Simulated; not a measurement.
# The vacancy V_C in SiC (F-43m) at charge +1

Wanted: the geometry of V_C at charge +1 in SiC (F-43m), and the states that it brings. We take a cell of 64 host atoms with 1 C taken out.

Main program and level: unnamed code; plane-wave PAW DFT, r2SCAN; relaxation and single points of a defect supercell at fixed charge in a uniform background.

### Step 1. Starting point

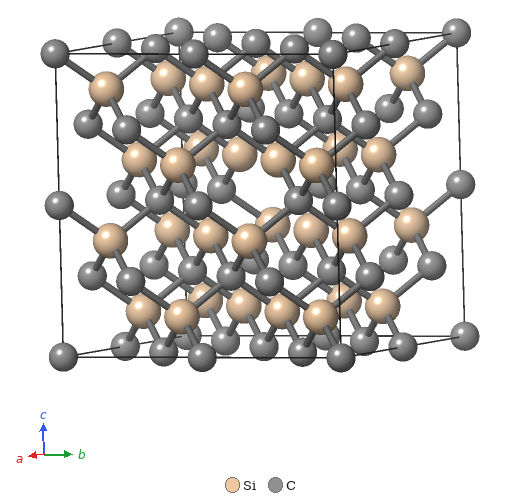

The cell as given, slightly off an axis (silicon light orange, carbon grey). Bonds to atoms that aren't drawn are left out. Some periodic images of atoms are drawn too.

The cell holds 63 atoms: 32 Si and 31 C. Its edges and angles: a = 8.713 Å, b = 8.713 Å, c = 8.713 Å, α = 90.0°, β = 90.0°, γ = 90.0°. It derives from SiC (space group F-43m). Nearest the centre at fractional (0.375, 0.375, 0.375): Si11 at 1.89 Å, Si18 at 1.89 Å, Si56 at 1.89 Å, Si33 at 1.89 Å, C30 at 3.08 Å, C22 at 3.08 Å, C14 at 3.08 Å, C13 at 3.08 Å. The cell carries charge +1.

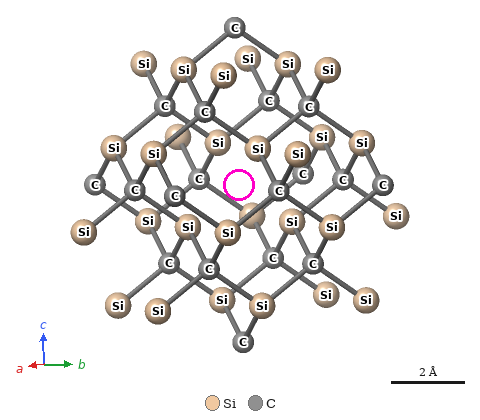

The atoms within 5 Å of the centre. A ring marks the centre wherever it is empty.

The host's dielectric constants go in as inputs: 7.06 for the electrons alone, 10.43 with the ions, computed on the host (DFPT, PBEsol, on the r2SCAN cell), and a cell off the functional's own equilibrium shifts the ionic part.

The cell's shortest repeat is 8.7 Å.

The run is spin-polarised, with the moment locked to 1 μB.

### Step 2. Relaxing the atoms, r2SCAN

Each atom starts 0.05 Å or so off its site in a random direction: a symmetric start keeps its symmetry, and would miss off-centre moves and Jahn–Teller distortions. Forces are taken at one point at (¼, ¼, ¼). The cell holds 1 electron fewer than the neutral one, with a uniform background that keeps it neutral on the whole. The electron count is odd, so at least one spin is unpaired; this run locks the moment at 1 μB.

qp1_M1.relax/input.yaml

```yaml
crystal:
  lattice:
    - [8.71318497, 0.0, 0.0]
    - [0.0, 0.0, -8.71318497]
    - [0.0, 8.71318497, 0.0]
  atoms:
    - { symbol: Si, position: [0.0, 0.0, 0.0] }
    - { symbol: Si, position: [0.0, 0.25, 0.25] }
    - { symbol: Si, position: [0.25, 0.0, 0.25] }
    - { symbol: Si, position: [0.25, 0.25, 0.0] }
    - { symbol: C, position: [0.125, 0.125, 0.375] }
    - { symbol: C, position: [0.125, 0.375, 0.125] }
    - { symbol: C, position: [0.375, 0.125, 0.125] }
    - { symbol: Si, position: [0.0, 0.0, 0.5] }
    - { symbol: Si, position: [0.0, 0.25, 0.75] }
    - { symbol: Si, position: [0.25, 0.0, 0.75] }
    - { symbol: Si, position: [0.25, 0.25, 0.5] }
    - { symbol: C, position: [0.125, 0.125, 0.875] }
    - { symbol: C, position: [0.125, 0.375, 0.625] }
    - { symbol: C, position: [0.375, 0.125, 0.625] }
    - { symbol: C, position: [0.375, 0.375, 0.875] }
    - { symbol: Si, position: [0.0, 0.5, 0.0] }
    - { symbol: Si, position: [0.0, 0.75, 0.25] }
    - { symbol: Si, position: [0.25, 0.5, 0.25] }
    - { symbol: Si, position: [0.25, 0.75, 0.0] }
    - { symbol: C, position: [0.125, 0.625, 0.375] }
    - { symbol: C, position: [0.125, 0.875, 0.125] }
    - { symbol: C, position: [0.375, 0.625, 0.125] }
    - { symbol: C, position: [0.375, 0.875, 0.375] }
    - { symbol: Si, position: [0.0, 0.5, 0.5] }
    - { symbol: Si, position: [0.0, 0.75, 0.75] }
    - { symbol: Si, position: [0.25, 0.5, 0.75] }
    - { symbol: Si, position: [0.25, 0.75, 0.5] }
    - { symbol: C, position: [0.125, 0.625, 0.875] }
    - { symbol: C, position: [0.125, 0.875, 0.625] }
    - { symbol: C, position: [0.375, 0.625, 0.625] }
    - { symbol: C, position: [0.375, 0.875, 0.875] }
    - { symbol: Si, position: [0.5, 0.0, 0.0] }
    - { symbol: Si, position: [0.5, 0.25, 0.25] }
    - { symbol: Si, position: [0.75, 0.0, 0.25] }
    - { symbol: Si, position: [0.75, 0.25, 0.0] }
    - { symbol: C, position: [0.625, 0.125, 0.375] }
    - { symbol: C, position: [0.625, 0.375, 0.125] }
    - { symbol: C, position: [0.875, 0.125, 0.125] }
    - { symbol: C, position: [0.875, 0.375, 0.375] }
    - { symbol: Si, position: [0.5, 0.0, 0.5] }
    - { symbol: Si, position: [0.5, 0.25, 0.75] }
    - { symbol: Si, position: [0.75, 0.0, 0.75] }
    - { symbol: Si, position: [0.75, 0.25, 0.5] }
    - { symbol: C, position: [0.625, 0.125, 0.875] }
    - { symbol: C, position: [0.625, 0.375, 0.625] }
    - { symbol: C, position: [0.875, 0.125, 0.625] }
    - { symbol: C, position: [0.875, 0.375, 0.875] }
    - { symbol: Si, position: [0.5, 0.5, 0.0] }
    - { symbol: Si, position: [0.5, 0.75, 0.25] }
    - { symbol: Si, position: [0.75, 0.5, 0.25] }
    - { symbol: Si, position: [0.75, 0.75, 0.0] }
    - { symbol: C, position: [0.625, 0.625, 0.375] }
    - { symbol: C, position: [0.625, 0.875, 0.125] }
    - { symbol: C, position: [0.875, 0.625, 0.125] }
    - { symbol: C, position: [0.875, 0.875, 0.375] }
    - { symbol: Si, position: [0.5, 0.5, 0.5] }
    - { symbol: Si, position: [0.5, 0.75, 0.75] }
    - { symbol: Si, position: [0.75, 0.5, 0.75] }
    - { symbol: Si, position: [0.75, 0.75, 0.5] }
    - { symbol: C, position: [0.625, 0.625, 0.875] }
    - { symbol: C, position: [0.625, 0.875, 0.625] }
    - { symbol: C, position: [0.875, 0.625, 0.625] }
    - { symbol: C, position: [0.875, 0.875, 0.875] }
  host:
    repeats: [2, 2, 2]
    atoms:
      - { symbol: Si, position: [0.0, 0.0, 0.0] }
      - { symbol: Si, position: [0.0, 0.5, 0.5] }
      # ... 6 more atoms of the perfect host
total_charge: 1
basis:
  ecutwfc: 500
  xc_grid: 2
hamiltonian:
  xc: r2scan
  pseudopotentials: { kind: paw, paw: { folder: soft_1 } }
kpoints:
  mp_grid: { grid: [1, 1, 1], shift: [0.25, 0.25, 0.25] }
magnetization:
  spin_polarized: true
  initial_magnetization: 1
  spin_locking: { lock_magnetization: hard }
scf:
  occupations: { method: fixed }
  max_iter: 80
output:
  forces: true
  charged_corrections:
    epsilon: 7.06
    static_epsilon: 10.43
    defect_position: [0.375, 0.375, 0.375]
relax:
  f_tol: 0.02
  max_steps: 80
  random_displacement: { amplitude: 0.05, seed: 3981 }
checkpoint:
  write: "../qp1_M1.relax.run"
  compress: false
  write_wavefunctions: true
  write_every: 100000
```

Started as:

```console
$ dft run input.yaml --threads 4 --pin off --max-ram 7536MiB --backend cpu --events-out ev --progress --plain --runs-dir out
```

Numbers of over 12 decimals in the logs are rounded to 6 here.

What it wrote:

```text
[... repeated set-up lines and file paths are left out, and long positions are rounded to six places ...]
Warning: This run holds its total moment fixed (magnetization.spin_locking.lock_magnetization: hard) and mixes its density by anderson or broyden (scf.mixing.algorithm, typed or taken by auto). [...]
Engine: dft, aarch64-unknown-linux-gnu
Pseudopotentials: kind: paw
Pseudopotential: Si, paw, valence charge 4, recommended cutoff 500 eV (meta_gga), soft_1/Si.paw
Pseudopotential: C, paw, valence charge 4, recommended cutoff 500 eV (meta_gga), soft_1/C.paw
Functional definition: r2SCAN
  parameter k0 = 0.174
  parameter k1 = 0.065
  parameter a1 = 4.9479
  exchange = r2scan_x(k0 = k0, k1 = k1, a1 = a1)
  correlation = r2scan_c
Crystal: 63 atoms, lattice volume = 661.501 Å³
Basis set: ecut = 500 eV, 16831 PW (Γ), exchange–correlation on 128×128×128 points (8 copies of the dense FFT grid, shifted against one another)
Bands: 189, of which v1, the nominal top of the filled ones, is band 126 counted from 1 (125 counted from 0)
Symmetry: 1 space group operations
k-points: 1
Non-local potential: Si, projectors of the file, l = 0: 2, l = 1: 2, l = 2: 1
Non-local potential: C, projectors of the file, l = 0: 2, l = 1: 2, l = 2: 1
PAW form: soft (Blöchl's): semilocal exchange-correlation on the pseudo side does not see the compensation charge
PAW frozen core: Si, regenerated for the run's functional (the file was generated under x = pbe(κ = 0.804, μ = 0.219515), c = pbe(β = 0.066725))
PAW frozen core: C, regenerated for the run's functional (the file was generated under x = pbe(κ = 0.804, μ = 0.219515), c = pbe(β = 0.066725))
PAW one-centre angular grid: Si, 302 points (default); XC on 160 Gauss nodes
PAW one-centre angular grid: C, 302 points (default); XC on 219 of its mesh's 2255 points in the sphere
Initial density: superposition of atomic densities (chi_scale 0.1, normalization cell)
Starting moments: Σ|m| = 1 μB on 63 of 63 sites
Initial wavefunctions: pseudopotential atomic-orbital guess
Functional: x = r2scan, c = r2scan; τ floored in thin density (d = 2e-4 eV/Å³)
SCF iter   1: F=—  HF=-28320.831443 eV  |F-HF|=—  |Δ(HF+E_count)|=         —  Δρ=7.32e-2 (↑7.23e-2 ↓7.32e-2)  dr2=1.81e2  dr2_τ=4.44e0  dr2_m=2.17e-2  M=1.000 μB ∫|m|=1.001 μB  β_m=1.20  ethr=3.10e-3  ⟨swp⟩=5.0  Hψ=1312  notcnv=0  defer=122
preconditioner: auto → Resta (q_TF=auto, 2.321 Å⁻¹)  ε∞=3.8  [insulator: Δε(μ)=0.135 eV  Ē_g=13.564 eV  n_scr=146 (ndim 8)  ℏωp=22.9 eV  f_vac=0.000  ε∞_Penn≈3.8]
spin=Collinear: Resta preconditioning applied to the charge; magnetization (m = ρ↑ − ρ↓) channel mixes plain (no charge-response kernel on spin).
SCF iter   2: F=—  HF=-28285.143668 eV  |F-HF|=—  |Δ(HF+E_count)|=    3.57e1  Δρ=4.19e-2 (↑4.19e-2 ↓4.19e-2)  dr2=5.78e1  dr2_τ=2.41e-1  dr2_m=5.83e-3  M=1.000 μB ∫|m|=1.119 μB  β_m=1.20  ethr=3.10e-3  ⟨swp⟩=3.0  Hψ=661  notcnv=0  defer=120  κ⁻¹=1.0e0(r=1)
SCF iter   3: F=—  HF=-28274.111735 eV  |F-HF|=—  |Δ(HF+E_count)|=    1.10e1  Δρ=1.58e-2 (↑1.58e-2 ↓1.58e-2)  dr2=4.61e0  dr2_τ=2.08e-2  dr2_m=6.77e-4  M=1.000 μB ∫|m|=1.242 μB  β_m=1.20  ethr=3.10e-3  ⟨swp⟩=3.0  Hψ=660  notcnv=0  defer=122  κ⁻¹=5.8e-2(r=2)
SCF iter   4: F=—  HF=-28274.550813 eV  |F-HF|=—  |Δ(HF+E_count)|=   4.39e-1  Δρ=1.06e-2 (↑1.05e-2 ↓1.06e-2)  dr2=1.74e0  dr2_τ=8.90e-3  dr2_m=5.26e-5  M=1.000 μB ∫|m|=1.243 μB  β_m=1.20  ethr=1.84e-3  ⟨swp⟩=3.0  Hψ=519  notcnv=0  defer=122  κ⁻¹=3.5e-3(r=3)
SCF iter   5: F=—  HF=-28274.848437 eV  |F-HF|=—  |Δ(HF+E_count)|=   2.98e-1  Δρ=1.23e-3 (↑1.23e-3 ↓1.22e-3)  dr2=4.10e-2  dr2_τ=4.23e-4  dr2_m=1.67e-4  M=1.000 μB ∫|m|=1.222 μB  β_m=1.20  ethr=6.93e-4  ⟨swp⟩=3.0  Hψ=518  notcnv=0  defer=122  κ⁻¹=6.6e-5(r=4)
SCF iter   6: F=—  HF=-28274.849274 eV  |F-HF|=—  |Δ(HF+E_count)|=   8.37e-4  Δρ=6.78e-4 (↑6.72e-4 ↓6.78e-4)  dr2=1.11e-2  dr2_τ=7.41e-5  dr2_m=2.74e-5  M=1.000 μB ∫|m|=1.215 μB  β_m=1.20  ethr=1.63e-5  ⟨swp⟩=3.0  Hψ=525  notcnv=0  defer=123  κ⁻¹=5.1e-5(r=5)
SCF iter   7: F=—  HF=-28274.851744 eV  |F-HF|=—  |Δ(HF+E_count)|=   2.47e-3  Δρ=3.42e-4 (↑3.39e-4 ↓3.42e-4)  dr2=1.92e-3  dr2_τ=1.03e-5  dr2_m=9.11e-6  M=1.000 μB ∫|m|=1.212 μB  β_m=1.20  ethr=4.42e-6  ⟨swp⟩=3.0  Hψ=458  notcnv=0  defer=123  κ⁻¹=4.6e-6(r=6)
SCF iter   8: F=—  HF=-28274.852635 eV  |F-HF|=—  |Δ(HF+E_count)|=   8.91e-4  Δρ=1.63e-4 (↑1.63e-4 ↓1.60e-4)  dr2=4.79e-4  dr2_τ=2.41e-6  dr2_m=5.04e-6  M=1.000 μB ∫|m|=1.213 μB  β_m=1.20  ethr=7.63e-7  ⟨swp⟩=2.0  Hψ=513  notcnv=0  defer=123  κ⁻¹=2.2e-6(r=7)
SCF iter   9: F=—  HF=-28274.852870 eV  |F-HF|=—  |Δ(HF+E_count)|=   2.35e-4  Δρ=3.72e-5 (↑3.72e-5 ↓3.45e-5)  dr2=3.05e-5  dr2_τ=1.55e-7  dr2_m=8.32e-7  M=1.000 μB ∫|m|=1.213 μB  β_m=1.20  ethr=1.91e-7  ⟨swp⟩=2.0  Hψ=507  notcnv=0  defer=123  κ⁻¹=2.4e-7(r=8)
SCF iter  10: F=—  HF=-28274.852879 eV  |F-HF|=—  |Δ(HF+E_count)|=   9.01e-6  Δρ=1.92e-5 (↑1.91e-5 ↓1.92e-5)  dr2=8.39e-6  dr2_τ=3.34e-8  dr2_m=1.32e-7  M=1.000 μB ∫|m|=1.212 μB  β_m=1.20  ethr=3.98e-9  ⟨swp⟩=4.5  Hψ=1078  notcnv=0  κ⁻¹=1.3e-7(r=8)
SCF iter  11: F=—  HF=-28274.852878 eV  |F-HF|=—  |Δ(HF+E_count)|=   8.77e-7  Δρ=9.57e-6 (↑9.57e-6 ↓9.48e-6)  dr2=2.08e-6  dr2_τ=7.58e-9  dr2_m=3.77e-8  M=1.000 μB ∫|m|=1.212 μB  β_m=1.20  ethr=3.34e-9  ⟨swp⟩=4.0  Hψ=1071  notcnv=0  κ⁻¹=3.8e-7(r=8)
SCF iter  12: F=-28274.852878 eV  HF=-28274.852878 eV  |F-HF|=1.35e-7  |Δ(HF+E_count)|=   4.56e-7  Δρ=4.89e-6 (↑4.47e-6 ↓4.89e-6)  dr2=4.89e-7  dr2_τ=2.28e-9  dr2_m=1.41e-8  M=1.000 μB ∫|m|=1.212 μB  ethr=8.29e-10  ⟨swp⟩=3.5  Hψ=839  notcnv=0
SCF 1 converged in 12 iterations: F = -28274.852878 eV  dr2 = 4.89e-7
  greatest PAW one-centre occupation: 0.668 electrons in one spin orbital (limit 2), on the C atom at site 21 (counted from 0), in its partial waves of l = 0
relax step   1: F+E_penalty+E_count = -28274.85287832 eV  Δ(F+E_penalty+E_count) = +0.000e0 eV  max|allowed force component| = 2.126e0 eV/Å  Δτ_max = 0.0000 Å  (12 SCF iters, dr2 threshold 1.00e-5 eV, accepted)
[... the SCF cycles and remarks between the steps are left out from here to the last step ...]
relax step   2: F+E_penalty+E_count = -28276.56251514 eV  Δ(F+E_penalty+E_count) = -1.710e0 eV  max|allowed force component| = 1.034e0 eV/Å  Δτ_max = 0.0969 Å  (8 SCF iters, dr2 threshold 1.00e-4 eV, accepted)
relax step   3: F+E_penalty+E_count = -28277.05653769 eV  Δ(F+E_penalty+E_count) = -4.940e-1 eV  max|allowed force component| = 1.631e-1 eV/Å  Δτ_max = 0.0505 Å  (8 SCF iters, dr2 threshold 6.68e-5 eV, accepted)
[...]
SCF iter   5: F=—  HF=-28277.066585 eV  |F-HF|=—  |Δ(HF+E_count)|=   3.88e-5  Δρ=4.94e-5 (↑4.84e-5 ↓4.94e-5)  dr2=4.15e-5  dr2_τ=1.81e-7  dr2_m=7.86e-7  M=1.000 μB ∫|m|=1.203 μB  β_m=1.20  ethr=1.23e-7  ⟨swp⟩=2.0  Hψ=477  notcnv=0  defer=121  κ⁻¹=1.0e-3(r=4)
SCF iter   6: F=—  HF=-28277.066947 eV  |F-HF|=—  |Δ(HF+E_count)|=   3.62e-4  Δρ=2.70e-5 (↑2.49e-5 ↓2.70e-5)  dr2=1.27e-5  dr2_τ=5.53e-8  dr2_m=1.14e-7  M=1.000 μB ∫|m|=1.203 μB  β_m=1.20  ethr=1.65e-8  ⟨swp⟩=2.0  Hψ=432  notcnv=0  defer=116  κ⁻¹=3.4e-4(r=5)
SCF iter   7: F=—  HF=-28277.066951 eV  |F-HF|=—  |Δ(HF+E_count)|=   4.16e-6  Δρ=6.95e-6 (↑6.95e-6 ↓6.62e-6)  dr2=9.21e-7  dr2_τ=4.83e-9  dr2_m=4.22e-8  M=1.000 μB ∫|m|=1.202 μB  β_m=1.20  ethr=5.07e-9  ⟨swp⟩=2.0  Hψ=504  notcnv=0  defer=116  κ⁻¹=3.9e-5(r=6)
SCF iter   8: F=—  HF=-28277.066952 eV  |F-HF|=—  |Δ(HF+E_count)|=   7.22e-7  Δρ=3.79e-6 (↑3.65e-6 ↓3.79e-6)  dr2=2.86e-7  dr2_τ=1.19e-9  dr2_m=3.25e-9  M=1.000 μB ∫|m|=1.202 μB  β_m=1.20  ethr=3.67e-10  ⟨swp⟩=2.0  Hψ=507  notcnv=0  defer=116  κ⁻¹=7.3e-6(r=7)
SCF iter   9: F=—  HF=-28277.066952 eV  |F-HF|=—  |Δ(HF+E_count)|=   1.34e-7  Δρ=1.79e-6 (↑1.79e-6 ↓1.71e-6)  dr2=5.36e-8  dr2_τ=2.68e-10  dr2_m=1.66e-9  M=1.000 μB ∫|m|=1.203 μB  β_m=1.20  ethr=3.98e-11  ⟨swp⟩=5.0  Hψ=1091  notcnv=0  κ⁻¹=1.7e-6(r=8)
SCF iter  10: F=-28277.066952 eV  HF=-28277.066952 eV  |F-HF|=2.95e-9  |Δ(HF+E_count)|=   4.16e-8  Δρ=6.95e-7 (↑6.95e-7 ↓6.22e-7)  dr2=7.54e-9  dr2_τ=4.55e-11  dr2_m=2.41e-10  M=1.000 μB ∫|m|=1.203 μB  ethr=2.13e-11  ⟨swp⟩=4.0  Hψ=895  notcnv=0
SCF 8 converged in 10 iterations: F = -28277.066952 eV  dr2 = 7.54e-9
relax step   8: F+E_penalty+E_count = -28277.06695216 eV  Δ(F+E_penalty+E_count) = -2.138e-4 eV  max|allowed force component| = 2.965e-3 eV/Å  Δτ_max = 0.0041 Å  (10 SCF iters, accepted)
NSCF: frozen V_eff on 1 k-points
the band table was solved once a step of the walk had ended and its energy, with any forces and stress, was formed, with the checks that follow a solve (2173 applications of the Hamiltonian). They found nothing against the state; [...]
iter 1 solved again at ethr=3.03e-12 eV; its pass at ethr=3.10e-3 eV (dr2=7.61e-9 eV) is discarded
SCF iter   1: F=—  HF=-28277.066952 eV  |F-HF|=—  |Δ(HF+E_count)|=         —  Δρ=6.95e-7 (↑6.95e-7 ↓6.22e-7)  dr2=7.53e-9  dr2_τ=4.54e-11  dr2_m=2.42e-10  M=1.000 μB ∫|m|=1.203 μB  β_m=1.20  ethr=3.03e-12  ⟨swp⟩=1.0  Hψ=1054  notcnv=0
SCF iter   2: F=-28277.066952 eV  HF=-28277.066952 eV  |F-HF|=1.88e-9  |Δ(HF+E_count)|=   2.46e-9  Δρ=4.79e-7 (↑4.79e-7 ↓4.68e-7)  dr2=4.00e-9  dr2_τ=1.73e-11  dr2_m=2.24e-11  M=1.000 μB ∫|m|=1.203 μB  ethr=3.00e-12  ⟨swp⟩=3.0  Hψ=807  notcnv=0
SCF 9 converged in 2 iterations: F = -28277.066952 eV  dr2 = 4.00e-9
NSCF: frozen V_eff on 1 k-points
the band table was solved once a step of the walk had ended and its energy, with any forces and stress, was formed, with the checks that follow a solve (1342 applications of the Hamiltonian). They found nothing against the state; [...]
SCF converged after 2 iterations
Stability not checked: this state was not tested for a lower state beside it, because the mixer in use, unlike msr1, does not test its closes by its own steps (another_mixer; see scf.mixing.algorithm and scf.lower_state_search)
Magnetization: 1.0000 μB (126.0000 up, 125.0000 down)
Absolute magnetization: 1.2074 μB (∫|ρ↑−ρ↓|, with the PAW one-centre terms)
Spin contamination: 0.0097 ħ² per cell (⟨S²⟩ above its minimum at these occupations)
Per-site moments (μB) at R_I (Å): [(0.000239943, 0.777163), (0.000229776, 0.775791), (0.000227833, 0.775812), [... 60 left out ...]
Free energy (F): -28277.066952 eV
Harris-Foulkes:  -28277.066952 eV  (|F-HF|=1.88e-9)
Internal energy: -28277.066952 eV  (E = F + TS)
E sigma→0 (E₀):  -28277.066952 eV
Fermi energy:    10.687461 (↑ 10.687461, ↓ 8.910164) eV
--- Per-component energies (eV) ---
  E_band       = 771.347134
  E_kinetic    = 4165.019832
  E_local      = -3127.463552  (includes V_loc(G=0)·N_el)
  E_nonlocal   = 1382.056944
  E_hartree    = 1078.004316
  E_xc         = -3184.054325
  E_vxc        = -3684.516997  (∫ρ·V_xc dr)
  E_paw        = -19734.446460  (= ΣΔE_a)
  E_vpaw       = -290.833718  (= ΣTr[D̂ρ^β])
  E_aug_tail   = 0.000466  (compensation charges beyond the density's cutoff)
  E_vtau       = 171.075333  (kinetic-family band-sum trace: ∫τ·v_τ [+ j·A + Jᵃ·Aᵃ] dr)
  E_ewald      = -8852.970323
  E_core_change = -3.213850  (= ΣΔE_core)
  E_smearing   = -0.000000  (= −TS)
  E_closure    = 0.000000  (closes the sum)
  E_deformation_potential = 17.893307  (in the stress; not in F)
  Σ components = -28277.066952   (vs F -28277.066952, Δ=0.00e0)
--- Forces (eV/Å), atoms counted from 1 ---
  atom   1  Si     0.00172291     0.00120165    -0.00080786
  atom   2  Si     0.00048519     0.00041371     0.00031926
  [... 2 atoms left out ...]
  atom   5  C      0.00135358     0.00000609    -0.00134812
  atom   6  C      0.00097873     0.00128590    -0.00048635
  [... 4 atoms left out ...]
  atom  11  Si    -0.00010971    -0.00006586     0.00043752
  [... 1 atom left out ...]
  atom  13  C      0.00021746    -0.00284079     0.00104569
  atom  14  C     -0.00064147    -0.00128278    -0.00185723
  [... 3 atoms left out ...]
  atom  18  Si    -0.00088917     0.00006634    -0.00058588
  [... 3 atoms left out ...]
  atom  22  C     -0.00003390    -0.00123658     0.00031672
  [... 7 atoms left out ...]
  atom  30  C     -0.00211554     0.00168130    -0.00188517
  [... 2 atoms left out ...]
  atom  33  Si     0.00015009    -0.00141190     0.00015696
  [... 22 atoms left out ...]
  atom  56  Si    -0.00171505    -0.00057299     0.00287556
  [... 7 atoms left out ...]
  max |Σ_I F_I| component: 3.87e-3 eV/Å
--- Charged-cell corrections in eV (Makov–Payne, q = +1.000 e, ε = 10.430) ---
  F (periodic)     = -28277.066952  (uncorrected; the corrections below are reported, never added to it)
  E_corr1          = +0.224784  (monopole, q²α_M/2εL)
  F Makov-Payne    = -28276.842168  (F + E_corr1; no measured alignment; for a localised charge, not one spread in a band: unchecked)
  no potential alignment in this run, which stands beside a crystal: run the host's input off dft write-host-input, and read the two finished runs by dft place-levels (neither reads a slab, a wire or a sheet, whose cell leaves a vacuum)
--- Band table (eV) ---
  k-point 0 ↑: bands = ["-6.5891", "-5.8083", "-5.8083", "-5.6911", [... 181 left out ...] "17.8621", "17.8622", "17.8992", "17.9305"]
  k-point 0 ↓: bands = ["-6.5735", "-5.7989", "-5.7989", "-5.6637", [... 181 left out ...] "17.9091", "17.9092", "17.9337", "17.9817"]
--- Relaxed structure (8 steps of the walk, 6 accepted, 0 SCFs on fresh bases) ---
  F+E_penalty+E_count = -28277.06695216 eV   max|allowed force component| = 2.965e-3 eV/Å
  atoms:
    - { symbol: Si, position: [-0.000712, -0.000873, -0.000187] }
    - { symbol: Si, position: [-0.002082, 0.248914, 0.249591] }
    [... 2 atoms left out ...]
    - { symbol: C, position: [0.123283, 0.123119, 0.373187] }
    - { symbol: C, position: [0.123282, 0.372500, 0.123798] }
    [... 4 atoms left out ...]
    - { symbol: Si, position: [0.244830, 0.244680, 0.499033] }
    [... 1 atom left out ...]
    - { symbol: C, position: [0.126826, 0.375762, 0.622473] }
    - { symbol: C, position: [0.375917, 0.126657, 0.622461] }
    [... 3 atoms left out ...]
    - { symbol: Si, position: [0.244846, 0.498319, 0.245369] }
    [... 3 atoms left out ...]
    - { symbol: C, position: [0.375918, 0.621766, 0.127362] }
    [... 7 atoms left out ...]
    - { symbol: C, position: [0.374954, 0.626699, 0.627385] }
    [... 2 atoms left out ...]
    - { symbol: Si, position: [0.498518, 0.244700, 0.245372] }
    [... 22 atoms left out ...]
    - { symbol: Si, position: [0.507137, 0.506930, 0.507617] }
    [... 7 atoms left out ...]
```

Elapsed: 3.2 min, on 4 threads of Arm Neoverse V1, shared host; peak memory 2.1 GiB.

(Continued in part 2 of 2.)

[Logs are printed without paths, hosts, clocks, repeated set-up lines and the standing remarks that a program may print on its own settings, such as how far it seeks lower states.]

[Hosts, paths, dates, database ids (printed as entryN), source tags and the programs' standing remarks are cut or masked in the printed files.]

[A defect's name tells the site on which it was built; relaxed atoms can leave that site.]

[For some hosts the program warned that the k-mesh of the response run may be too coarse for force constants and the static dielectric constant; such warnings are not shown here.]
